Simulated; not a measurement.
# CaMg2: one candidate structure, part 2 of 3

Aim: relax CaMg2 from this start, structure reported for this formula (P6_3/mmc, No. 194), and see where it ends.

DFT PBE, scalar-relativistic, plane waves, PAW. The steps go on from the part before.

## Step 3: The relaxation

input.yaml

```yaml
crystal:
  lattice:
    - [6.2612978952, 0.0, 0.0]
    - [-3.1306489476, 5.4224430379, 0.0]
    - [0.0, 0.0, 10.1573]
  atoms:
    - { symbol: Ca, position: [0.3333333333, 0.6666666667, 0.0619] }
    - { symbol: Ca, position: [0.6666666667, 0.3333333333, 0.5619] }
    - { symbol: Ca, position: [0.3333333333, 0.6666666667, 0.4381] }
    - { symbol: Ca, position: [0.6666666667, 0.3333333333, 0.9381] }
    - { symbol: Mg, position: [0.0, 0.0, 0.0] }
    - { symbol: Mg, position: [0.0, 0.0, 0.5] }
    - { symbol: Mg, position: [0.83129, 0.66258, 0.25] }
    - { symbol: Mg, position: [0.16871, 0.83129, 0.75] }
    - { symbol: Mg, position: [0.33742, 0.16871, 0.25] }
    - { symbol: Mg, position: [0.16871, 0.33742, 0.75] }
    - { symbol: Mg, position: [0.83129, 0.16871, 0.25] }
    - { symbol: Mg, position: [0.66258, 0.83129, 0.75] }
basis:
  ecutwfc: 420
kpoints:
  mp_grid: { grid: [6, 6, 4] }
hamiltonian:
  xc: pbe
scf:
  occupations: { method: gaussian, width: 0.1 }
output:
  forces: true
  stress: true
  eigenvalues: true
relax:
  adjacent_minimum: "off"
  f_tol: 0.01
  max_steps: 80
  cell: { stress_tol: 0.05 }
```

Launch:

```bash
$ dft run input.yaml --threads 1 --pin off --max-ram 2560MiB --backend cpu --events-out ev --progress --plain --runs-dir out
```

Log:

```text
Warning: RAYON_NUM_THREADS=1 ignored (pool sized by the plan → 1); use --threads N
Engine: dft, x86_64-unknown-linux-gnu
Pseudopotentials: kind: paw
Pseudopotential: Ca, paw, valence charge 10, recommended cutoff 420 eV (normal), Ca.paw
Pseudopotential: Mg, paw, valence charge 10, recommended cutoff 420 eV (normal), Mg.paw
Functional definition: PBE
  parameter kappa = 0.804
  parameter beta = 0.06672455060314922
  exchange = pbe_x(kappa = kappa, mu = beta*pi^2/3)
  correlation = pbe_c(beta = beta)
Crystal: 12 atoms, lattice volume = 344.856 Å³
Basis set: ecut = 420 eV, 6729 PW (Γ), exchange–correlation on 90×90×144 points (8 copies of the dense FFT grid, shifted against one another)
Bands: 72, of which v1, the nominal top of the filled ones, is band 60 counted from 1 (59 counted from 0)
Symmetry: 24 space group operations
Space group: P63/mmc (ITA 194), of the structure as read, at distance tolerance 7.0e-5 Å
k-points: 21 of 144
Non-local potential: Ca, projectors of the file, l = 0: 3, l = 1: 2, l = 2: 2
Non-local potential: Mg, projectors of the file, l = 0: 3, l = 1: 2, l = 2: 1
PAW form: soft (Blöchl's): semilocal exchange-correlation on the pseudo side does not see the compensation charge
PAW one-centre angular grid: Ca, 110 points (default); XC on 64 Gauss nodes
PAW one-centre angular grid: Mg, 110 points (default); XC on 64 Gauss nodes
Initial density: superposition of atomic densities (neutral atoms: chi_scale 0, normalization atom), corrected by the library's trained network
Initial wavefunctions: pseudopotential atomic-orbital guess
Functional: x = pbe(κ = 0.804, μ = 0.2195149727645171), c = pbe(β = 0.06672455060314922)
SCF iter   1: F=—  HF=-22659.325293 eV  |F-HF|=—  |Δ(HF+E_count)|=         —  Δρ=1.00e-3  dr2=1.01e-2  ethr=1.77e-3  ⟨swp⟩=12.6  Hψ=8220  notcnv=0
preconditioner: auto → Kerker (q_TF=auto, 2.288 Å⁻¹)  [metal: Δε(μ)=0.005 eV  Ē_g=3.497 eV  σ=0.100 eV  W_gap=0.03  n_scr=66 (ndim 8)  ℏωp=9.8 eV  f_vac=0.000  D(μ)=12.24/eV (n_scr^D=98)]
SCF iter   2: F=—  HF=-22659.325906 eV  |F-HF|=—  |Δ(HF+E_count)|=   6.13e-4  Δρ=6.76e-4  dr2=4.51e-3  ethr=8.45e-6  ⟨swp⟩=2.0  Hψ=1918  notcnv=0
SCF iter   3: F=—  HF=-22659.325177 eV  |F-HF|=—  |Δ(HF+E_count)|=   7.28e-4  Δρ=1.17e-4  dr2=7.30e-5  ethr=3.76e-6  ⟨swp⟩=2.0  Hψ=1674  notcnv=0
SCF iter   4: F=—  HF=-22659.325069 eV  |F-HF|=—  |Δ(HF+E_count)|=   1.09e-4  Δρ=4.16e-5  dr2=9.02e-6  ethr=6.08e-8  ⟨swp⟩=2.0  Hψ=2156  notcnv=0
SCF iter   5: F=—  HF=-22659.325070 eV  |F-HF|=—  |Δ(HF+E_count)|=   1.71e-6  Δρ=1.29e-5  dr2=1.47e-6  ethr=7.51e-9  ⟨swp⟩=1.3  Hψ=1428  notcnv=0
SCF iter   6: F=-22659.325070 eV  HF=-22659.325070 eV  |F-HF|=5.92e-8  |Δ(HF+E_count)|=   6.83e-8  Δρ=3.23e-6  dr2=9.05e-8  ethr=8.33e-11  ⟨swp⟩=9.2  Hψ=6875  notcnv=0
SCF 1 converged in 6 iterations: F = -22659.325070 eV  dr2 = 9.05e-8
relax step   1: F+E_penalty+E_count = -22659.32507013 eV  Δ(F+E_penalty+E_count) = +0.000e0 eV  max|allowed force component| = 8.552e-3 eV/Å  Δτ_max = 0.0000 Å  P = -0.423 GPa  Ω = 344.856 Å³  (6 SCF iters, dr2 threshold 1.00e-7 eV, accepted)
Crystal: 12 atoms, lattice volume = 340.910 Å³
Basis set: ecut = 420 eV, 6705 PW (Γ), exchange–correlation on 90×90×144 points (8 copies of the dense FFT grid, shifted against one another)
Initial density: handed on by an earlier stage of this run
Initial wavefunctions: those handed on with the density
iter 1 solved again at ethr=7.22e-7 eV; its pass at ethr=3.10e-3 eV (dr2=8.66e-4 eV) is discarded
SCF iter   1: F=—  HF=-22659.340774 eV  |F-HF|=—  |Δ(HF+E_count)|=         —  Δρ=3.25e-4  dr2=8.90e-4  ethr=7.22e-7  ⟨swp⟩=2.8  Hψ=8629  notcnv=0
preconditioner: auto → Kerker (q_TF=auto, 2.293 Å⁻¹)  [metal: Δε(μ)=0.015 eV  Ē_g=3.489 eV  σ=0.100 eV  W_gap=0.09  n_scr=66 (ndim 8)  ℏωp=9.9 eV  f_vac=0.000  D(μ)=11.04/eV (n_scr^D=96)]
SCF iter   2: F=—  HF=-22659.340546 eV  |F-HF|=—  |Δ(HF+E_count)|=   2.28e-4  Δρ=2.13e-4  dr2=3.86e-4  ethr=7.22e-7  ⟨swp⟩=1.5  Hψ=1546  notcnv=0
SCF iter   3: F=—  HF=-22659.340465 eV  |F-HF|=—  |Δ(HF+E_count)|=   8.11e-5  Δρ=3.42e-5  dr2=6.91e-6  ethr=3.21e-7  ⟨swp⟩=2.0  Hψ=1813  notcnv=0
SCF iter   4: F=-22659.340464 eV  HF=-22659.340464 eV  |F-HF|=1.40e-7  |Δ(HF+E_count)|=   6.60e-7  Δρ=1.08e-5  dr2=6.17e-7  ethr=1.00e-9  ⟨swp⟩=8.7  Hψ=6259  notcnv=0
SCF 2 converged in 4 iterations: F = -22659.340464 eV  dr2 = 6.17e-7
relax step   2: F+E_penalty+E_count = -22659.34046433 eV  Δ(F+E_penalty+E_count) = -1.539e-2 eV  max|allowed force component| = 9.699e-3 eV/Å  Δτ_max = 0.0047 Å  P = -0.091 GPa  Ω = 340.910 Å³  energy of the carried Pulay correction = +1.081e-4 eV  (4 SCF iters, dr2 threshold 1.20e-6 eV, accepted)
Crystal: 12 atoms, lattice volume = 339.805 Å³
Basis set: ecut = 420 eV, 6681 PW (Γ), exchange–correlation on 90×90×144 points (8 copies of the dense FFT grid, shifted against one another)
iter 1 solved again at ethr=1.88e-7 eV; its pass at ethr=3.10e-3 eV (dr2=2.26e-4 eV) is discarded
SCF iter   1: F=—  HF=-22659.341581 eV  |F-HF|=—  |Δ(HF+E_count)|=         —  Δρ=1.32e-4  dr2=1.84e-4  ethr=1.88e-7  ⟨swp⟩=3.0  Hψ=7517  notcnv=0
preconditioner: auto → Kerker (q_TF=auto, 2.294 Å⁻¹)  [metal: Δε(μ)=0.014 eV  Ē_g=3.497 eV  σ=0.100 eV  W_gap=0.08  n_scr=66 (ndim 8)  ℏωp=9.9 eV  f_vac=0.000  D(μ)=10.68/eV (n_scr^D=84)]
SCF iter   2: F=—  HF=-22659.341552 eV  |F-HF|=—  |Δ(HF+E_count)|=   2.91e-5  Δρ=8.77e-5  dr2=8.37e-5  ethr=1.54e-7  ⟨swp⟩=1.0  Hψ=1513  notcnv=0
SCF iter   3: F=—  HF=-22659.341399 eV  |F-HF|=—  |Δ(HF+E_count)|=   1.53e-4  Δρ=1.46e-5  dr2=1.30e-6  ethr=6.98e-8  ⟨swp⟩=2.0  Hψ=1814  notcnv=0
SCF iter   4: F=—  HF=-22659.341398 eV  |F-HF|=—  |Δ(HF+E_count)|=   2.90e-7  Δρ=5.07e-6  dr2=1.33e-7  ethr=1.08e-10  ⟨swp⟩=7.8  Hψ=6311  notcnv=0
SCF iter   5: F=-22659.341398 eV  HF=-22659.341398 eV  |F-HF|=3.79e-9  |Δ(HF+E_count)|=   5.73e-9  Δρ=1.30e-6  dr2=9.74e-9  ethr=1.08e-10  ⟨swp⟩=4.0  Hψ=4649  notcnv=0
SCF 3 converged in 5 iterations: F = -22659.341398 eV  dr2 = 9.74e-9
relax step   3: F+E_penalty+E_count = -22659.34139829 eV  Δ(F+E_penalty+E_count) = -9.340e-4 eV  max|allowed force component| = 3.870e-4 eV/Å  Δτ_max = 0.0040 Å  P = +0.008 GPa  Ω = 339.805 Å³  energy of the carried Pulay correction = +1.387e-4 eV  (5 SCF iters, dr2 threshold 1.29e-7 eV, accepted)
Initial wavefunctions: pseudopotential atomic-orbital guess (no wavefunctions were taken with the density)
iter 1 solved again at ethr=2.53e-8 eV; its pass at ethr=3.10e-3 eV (dr2=3.03e-5 eV) is discarded
SCF iter   1: F=—  HF=-22659.341394 eV  |F-HF|=—  |Δ(HF+E_count)|=         —  Δρ=1.55e-5  dr2=7.06e-8  ethr=2.53e-8  ⟨swp⟩=3.7  Hψ=12046  notcnv=0
preconditioner: auto → Kerker (q_TF=auto, 2.294 Å⁻¹)  [metal: Δε(μ)=0.014 eV  Ē_g=3.498 eV  σ=0.100 eV  W_gap=0.08  n_scr=66 (ndim 8)  ℏωp=9.9 eV  f_vac=0.000  D(μ)=10.67/eV (n_scr^D=84)]
SCF iter   2: F=—  HF=-22659.341255 eV  |F-HF|=—  |Δ(HF+E_count)|=   1.39e-4  Δρ=8.00e-6  dr2=2.13e-8  ethr=5.88e-11  ⟨swp⟩=2.7  Hψ=2849  notcnv=0
SCF iter   3: F=—  HF=-22659.341255 eV  |F-HF|=—  |Δ(HF+E_count)|=   5.25e-7  Δρ=3.89e-7  dr2=5.40e-10  ethr=1.77e-11  ⟨swp⟩=2.0  Hψ=2109  notcnv=0
SCF iter   4: F=—  HF=-22659.341255 eV  |F-HF|=—  |Δ(HF+E_count)|=  2.15e-10  Δρ=1.55e-7  dr2=1.45e-10  ethr=1.00e-12  ⟨swp⟩=8.2  Hψ=5747  notcnv=0
SCF iter   5: F=-22659.341255 eV  HF=-22659.341255 eV  |F-HF|=7.28e-12  |Δ(HF+E_count)|=  3.64e-11  Δρ=3.35e-8  dr2=5.80e-12  ethr=1.00e-12  ⟨swp⟩=4.0  Hψ=4663  notcnv=0
SCF 4 converged in 5 iterations: F = -22659.341255 eV  dr2 = 5.80e-12
relax step   4: F+E_penalty+E_count = -22659.34125550 eV  Δ(F+E_penalty+E_count) = +1.428e-4 eV  max|allowed force component| = 3.967e-4 eV/Å  Δτ_max = 0.0000 Å  P = +0.008 GPa  Ω = 339.805 Å³  stress off target by 3.35e-2 GPa  SCF on the basis re-selected at this cell (its energy is not comparable with the rows above)  (5 SCF iters)
basis re-selected at this cell: Δ(F+E_penalty+E_count) = +1.428e-4 eV, ΔP = +0.000 GPa vs the last step (what re-selecting the basis moved, of the pressure what is left beyond the Pulay correction that the steps carried, after the strain that the cell walked since its last selection, with what the two solves' SCF thresholds leave and, on support functions, any second-order correction that the steps lacked; it is no measure of the basis error at this ecutwfc). This SCF's stress stands 3.35e-2 GPa from its target on what of the cell is left free (relax.cell.stress_tol is 5.00e-2 GPa) and its largest allowed force component is 3.97e-4 eV/Å (relax.f_tol is 1.00e-2 eV/Å): within both
SCF converged after 5 iterations
Free energy (F): -22659.341255 eV
Harris-Foulkes:  -22659.341255 eV  (|F-HF|=7.28e-12)
Internal energy: -22659.287927 eV  (E = F + TS)
E sigma→0 (E₀):  -22659.314591 eV
Entropy (-TS):   -0.053328 eV (-4.444 meV/atom)
Fermi energy:    5.423639 eV
--- Per-component energies (eV) ---
  E_band       = -3529.267354
  E_kinetic    = 1702.861636
  E_local      = -16676.238704  (includes V_loc(G=0)·N_el)
  E_nonlocal   = 1020.107367
  E_hartree    = 5939.633998
  E_xc         = -771.951330
  E_vxc        = -972.211418  (∫ρ·V_xc dr)
  E_paw        = -5772.792699  (= ΣΔE_a)
  E_vpaw       = -483.054146  (= ΣTr[D̂ρ^β])
  E_aug_tail   = -0.000052  (compensation charges beyond the density's cutoff)
  E_ewald      = -8100.908143
  E_smearing   = -0.053328  (= −TS)
  E_closure    = 0.000000  (closes the sum)
  Σ components = -22659.341255   (vs F -22659.341255, Δ=0.00e0)
--- Forces (eV/Å), atoms counted from 1 ---
  atom   1  Ca    -0.00000000     0.00000000     0.00016471
  atom   2  Ca    -0.00000000    -0.00000000     0.00016471
  atom   3  Ca    -0.00000000     0.00000000    -0.00016471
  atom   4  Ca     0.00000000    -0.00000000    -0.00016471
  atom   5  Mg    -0.00000000     0.00000000    -0.00000000
  atom   6  Mg    -0.00000000    -0.00000000     0.00000000
  atom   7  Mg     0.00000000    -0.00039666     0.00000000
  atom   8  Mg     0.00034352    -0.00019833     0.00000000
  atom   9  Mg     0.00034352     0.00019833     0.00000000
  atom  10  Mg     0.00000000     0.00039666     0.00000000
  atom  11  Mg    -0.00034352     0.00019833     0.00000000
  atom  12  Mg    -0.00034352    -0.00019833     0.00000000
  max |Σ_I F_I| component: 2.14e-18 eV/Å
--- Stress (GPa, compression-positive) ---
       -0.004909      -0.000000       0.000000
       -0.000000      -0.004909       0.000000
        0.000000       0.000000       0.033528
  P = ⅓ Tr σ = 0.0079 GPa (0.079 kbar)
--- Band table (eV; the first three rows and the last of 21) ---
  k-point 0: bands = ["-70.3248", "-70.3248", "-70.3229", "-70.3229", "-70.3229", "-70.3229", "-70.2939", "-70.2939", "-37.0973", "-37.0951", "-37.0850", "-37.0820", "-37.0820", "-37.0817", "-37.0817", "-37.0809", "-37.0796", "-37.0796", "-37.0780", "-37.0780", "-37.0673", "-37.0673", "-37.0667", "-37.0667", "-37.0663", "-37.0663", "-37.0462", "-37.0462", "-37.0459", "-37.0452", "-37.0452", "-37.0439", "-36.2458", "-36.2419", "-36.2366", "-36.2328", "-17.2800", "-17.2797", "-17.2641", "-17.2641", "-17.2581", "-17.2581", "-17.2256", "-17.2240", "-17.2100", "-17.2100", "-17.2041", "-17.2041", "-0.3760", "0.8107", "1.5697", "3.8896", "4.1134", "4.1134", "4.4750", "4.9168", "4.9168", "4.9398", "5.1511", "5.1511", "5.2577", "5.2577", "5.3936", "5.3936", "5.7722", "6.0915", "6.3723", "6.3723", "6.7855", "7.0693", "8.0772", "8.0941"]
  k-point 1: bands = ["-70.3248", "-70.3248", "-70.3229", "-70.3229", "-70.3229", "-70.3229", "-70.2939", "-70.2939", "-37.0971", "-37.0955", "-37.0843", "-37.0820", "-37.0820", "-37.0818", "-37.0818", "-37.0815", "-37.0794", "-37.0794", "-37.0782", "-37.0782", "-37.0673", "-37.0673", "-37.0666", "-37.0666", "-37.0664", "-37.0664", "-37.0461", "-37.0461", "-37.0456", "-37.0454", "-37.0454", "-37.0442", "-36.2454", "-36.2428", "-36.2358", "-36.2332", "-17.2799", "-17.2796", "-17.2633", "-17.2633", "-17.2590", "-17.2590", "-17.2255", "-17.2243", "-17.2091", "-17.2091", "-17.2049", "-17.2049", "-0.2802", "0.4410", "2.0953", "3.7909", "4.1864", "4.1864", "4.3438", "4.4336", "4.7208", "4.7208", "5.1017", "5.1017", "5.1378", "5.1378", "5.7994", "5.7994", "5.9074", "6.1372", "6.3450", "6.3450", "7.1608", "7.2695", "8.0041", "8.0041"]
  k-point 2: bands = ["-70.3248", "-70.3248", "-70.3229", "-70.3229", "-70.3229", "-70.3229", "-70.2939", "-70.2939", "-37.0963", "-37.0963", "-37.0828", "-37.0828", "-37.0819", "-37.0819", "-37.0819", "-37.0819", "-37.0788", "-37.0788", "-37.0788", "-37.0788", "-37.0673", "-37.0673", "-37.0665", "-37.0665", "-37.0665", "-37.0665", "-37.0457", "-37.0457", "-37.0457", "-37.0457", "-37.0449", "-37.0449", "-36.2443", "-36.2443", "-36.2343", "-36.2343", "-17.2796", "-17.2796", "-17.2612", "-17.2612", "-17.2612", "-17.2612", "-17.2250", "-17.2250", "-17.2069", "-17.2069", "-17.2069", "-17.2069", "0.0013", "0.0013", "2.9849", "2.9849", "4.2979", "4.2979", "4.3999", "4.3999", "4.3999", "4.3999", "5.1089", "5.1089", "5.1089", "5.1089", "5.9464", "5.9464", "6.1847", "6.1847", "6.1847", "6.1847", "7.8990", "7.8990", "8.0682", "8.0682"]
  k-point 20: bands = ["-70.3240", "-70.3240", "-70.3237", "-70.3237", "-70.3229", "-70.3229", "-70.2939", "-70.2939", "-37.0857", "-37.0857", "-37.0849", "-37.0849", "-37.0806", "-37.0806", "-37.0805", "-37.0805", "-37.0788", "-37.0788", "-37.0773", "-37.0773", "-37.0715", "-37.0715", "-37.0711", "-37.0711", "-37.0708", "-37.0708", "-37.0458", "-37.0458", "-37.0457", "-37.0457", "-37.0444", "-37.0444", "-36.2412", "-36.2412", "-36.2374", "-36.2374", "-17.2846", "-17.2846", "-17.2690", "-17.2690", "-17.2492", "-17.2492", "-17.2262", "-17.2262", "-17.2131", "-17.2131", "-17.1997", "-17.1997", "1.1370", "1.1370", "1.7304", "1.7304", "2.4602", "2.4602", "3.9147", "3.9147", "4.8926", "4.8926", "5.0763", "5.0763", "6.0267", "6.0267", "6.0421", "6.0421", "6.3935", "6.3935", "7.3174", "7.3174", "7.5572", "7.5572", "7.8532", "7.8532"]
--- Relaxed structure (3 steps of the walk, 3 accepted, 1 SCFs on fresh bases) ---
  F+E_penalty+E_count = -22659.34125550 eV   max|allowed force component| = 3.967e-4 eV/Å   (the final SCF, on the basis selected at the relaxed cell)
  cell:  # Å, volume = 339.8053 Å³
    - [6.265546128217085, 0.0, 0.0]
    - [-3.1327730641085423, 5.426122115619227, 0.0]
    - [0.0, 0.0, 9.99497458083309]
  atoms:
    - { symbol: Ca, position: [0.3333333333333333, 0.6666666666666666, 0.061975616523966826] }
    - { symbol: Ca, position: [0.6666666666666666, 0.3333333333333333, 0.5619756165239667] }
    - { symbol: Ca, position: [0.3333333333333333, 0.6666666666666666, 0.43802438347603306] }
    - { symbol: Ca, position: [0.6666666666666666, 0.3333333333333333, 0.9380243834760331] }
    - { symbol: Mg, position: [-3.3294322365909434e-21, -6.7039580497018496e-21, 8.229619031810334e-39] }
    - { symbol: Mg, position: [-3.329432236590934e-21, -6.703958049701861e-21, 0.4999999999999999] }
    - { symbol: Mg, position: [0.8310636480323317, 0.662127296064663, 0.24999999999999994] }
    - { symbol: Mg, position: [0.16893635196766843, 0.8310636480323315, 0.7499999999999999] }
    - { symbol: Mg, position: [0.33787270393533697, 0.16893635196766849, 0.24999999999999994] }
    - { symbol: Mg, position: [0.16893635196766849, 0.33787270393533697, 0.7499999999999999] }
    - { symbol: Mg, position: [0.8310636480323317, 0.16893635196766849, 0.24999999999999994] }
    - { symbol: Mg, position: [0.6621272960646629, 0.8310636480323315, 0.7499999999999999] }
```

Run time: 4 min. Hardware: 1 thread of AMD EPYC (Zen 3), shared host; peak memory 0.74 GiB.

Step by step:

```
step  E - E(step 1) (eV/cell)  largest force component (eV/Å)  pressure (GPa)  volume (Å³)
   1                   0.0000                          0.0086           -0.42       344.86
   2                  -0.0154                          0.0097           -0.09       340.91
   3                  -0.0163                          0.0004            0.01       339.81
   4                  -0.0162                          0.0004            0.01       339.81
```

Step 1 is the start. Step 4 repeats the geometry before it on a plane-wave basis chosen anew for that cell, so its energy need not be comparable with the rows above.

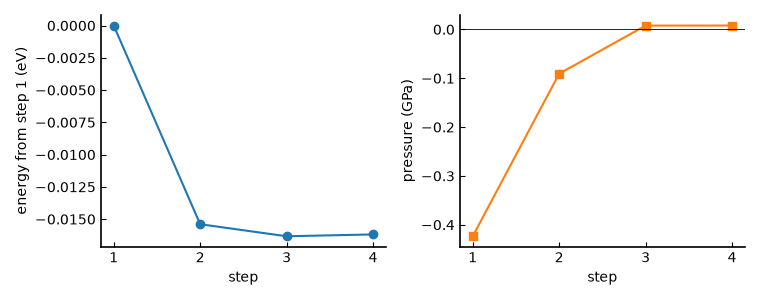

Energy and pressure along the relaxation.

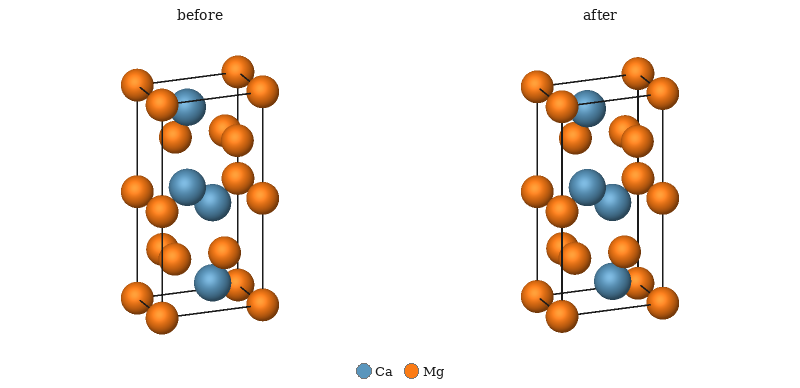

The structure before (left) and after (right) the relaxation, drawn at the same scale.

|  | before | after | change |
| --- | --- | --- | --- |
| a (Å) | 6.261 | 6.266 | +0.1 % |
| b (Å) | 6.261 | 6.266 | +0.1 % |
| c (Å) | 10.157 | 9.995 | -1.6 % |
| volume (Å³/atom) | 28.74 | 28.32 | -1.5 % |
| shortest distance (Å) | 3.092 | 3.090 | -0.1 % |
| space group (0.01 Å) | P6_3/mmc | P6_3/mmc | same |

Forces and stress were held to the start's 24 operations: a distortion of lower symmetry was not tested.

(Continued in part 3 of 3.)
